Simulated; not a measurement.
InSb (2 atoms in the cell), run with an electronic-structure code.

```
crystal:
  lattice:
    - [10.2, 0.0, 0.0]
    - [0.0, 9.3, 0.0]
    - [0.0, 0.0, 4.7684776052]
  atoms:
    - { symbol: In, position: [0.4362424624, 0.5, 0.0], spin: 0.5 }
    - { symbol: Sb, position: [0.5637575376, 0.5, 0.5], spin: 0.5 }
basis:
  ecutwfc: 420
kpoints:
  mp_grid: { grid: [1, 1, 14] }
hamiltonian:
  xc: pbe
scf:
  occupations: { method: gaussian, width: 0.05 }
  mixing: { algorithm: anderson, beta: 0.005, ndim: 1 }
  max_iter: 100
output:
  forces: true
  eigenvalues: true
  stress: true
magnetization:
  spin_polarized: true
```

Launched with:
```bash
dft run input.yaml --threads 2 --pin off --max-ram 5120MiB --backend cpu --events-out ev --progress --plain --runs-dir out
```

What does the convergence history look like?

Answer. Converged, in 70 iterations. Up to iteration 61 density mixing fails to converge: the residual only creeps down, by about 2 % a step, and is still near 0.5. After iteration 61 the program gave up density mixing and went on by direct minimisation of the free energy, which closed the SCF. The program keeps the magnetisation out of the quasi-Newton mixer until iteration 30 and then restarts the mixer with it. From the first spectrum the program read the system as an insulator and chose the Resta preconditioner. The input holds an odd setting (mixing far too weak). The SCF closed; whether the result suffers can't be told from this run alone.

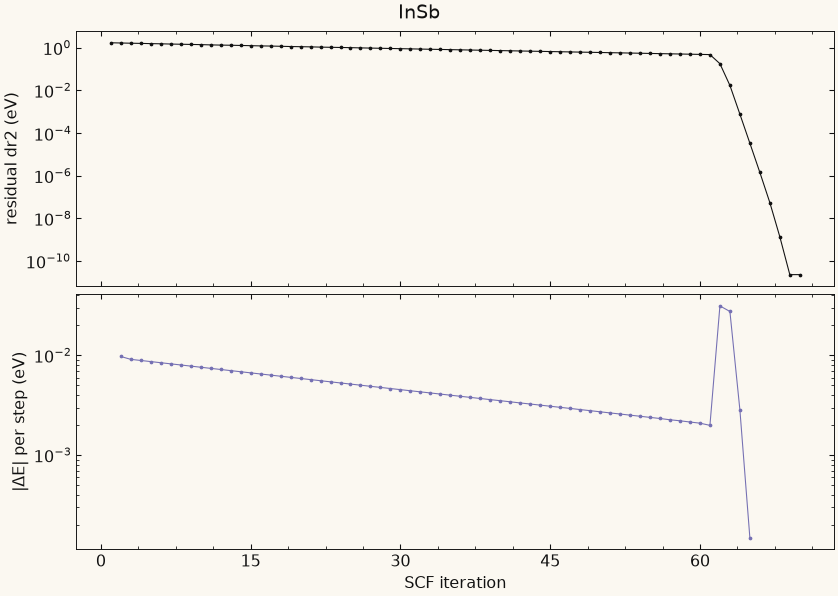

SCF iterations of a calculation: density residual dr2, step-to-step change of the Harris–Foulkes energy. Energy differences below 3 × 10⁻⁶ eV aren't drawn. dr2 is the charge part; the magnetisation has a residual of its own.
